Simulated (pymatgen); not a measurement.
# Which form of Cu₃Si?

Cu₃Si is shown here in two structures: tetragonal I4/mmm with a = 3.597 Å and c = 7.161 Å, and hexagonal P6₃/mmc with a = 5.135 Å and c = 4.075 Å; both cells were computed by DFT. Both are simulations from the crystal structure: Mo Kα₁ radiation (0.7093 Å), from 0° to 40°, kinematic theory, the atoms at rest. Lines under 2 % of the strongest are left out.

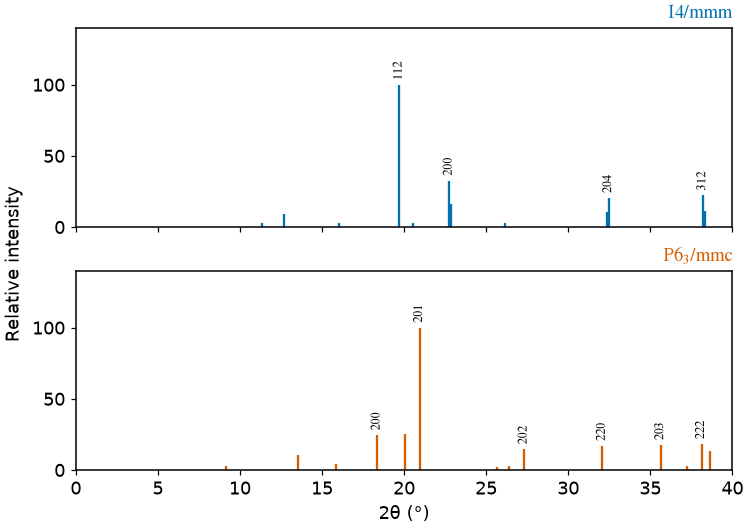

A line at 22.75° (33 %) points to I4/mmm: P6₃/mmc has none within 0.6° of it. Both take about 11.6 Å³ an atom, so the density would hardly tell them apart. The simulation doesn't tell which of the two is stable.

Wall times of the underlying runs (pymatgen, X-ray powder pattern, Cu3Si): 2 runs, 1.4 to 1.5 s each, on 1 thread of Arm Neoverse V1, shared host.
